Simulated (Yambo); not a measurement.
# Optical absorption of AlP with and without excitons

AlP (space group F4̄3m, No. 216), with a = 5.473 Å. Yambo solved the Bethe–Salpeter equation on PBE bands, whose empty ones were raised by 0.91 eV, with 3 filled and 4 empty bands. The dashed curve leaves the interaction of electron and hole out. All lines were widened by a Gaussian of 0.41 eV.

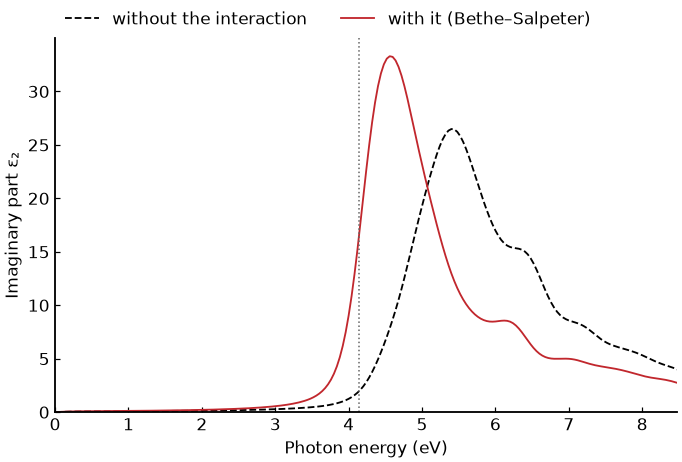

The dotted line marks the smallest vertical gap on the mesh, 4.14 eV. The interaction adds strength to the first part of the spectrum. The tallest peak lies at 4.6 eV with the interaction and at 5.4 eV without.

On a mesh of 12 × 12 × 12 k-points a binding energy isn't settled, but the trend is clear. All energies rest on the gap that was put in, which can be off by over 1 eV. Only the bands nearest the gap take part, so both curves lack strength, most of all at high energy.

Values given without a source come from calculations.

Cost of the run (Yambo, BSE, from stored screening, PBE, AlP, 2 atoms, k-mesh 12×12×12, cutoff 36 Ry, 4 empty bands): 4.6 min of wall time on 8 MPI ranks of AMD EPYC 7B13 (Zen 3), shared host. The earlier runs whose files it reads are not counted.
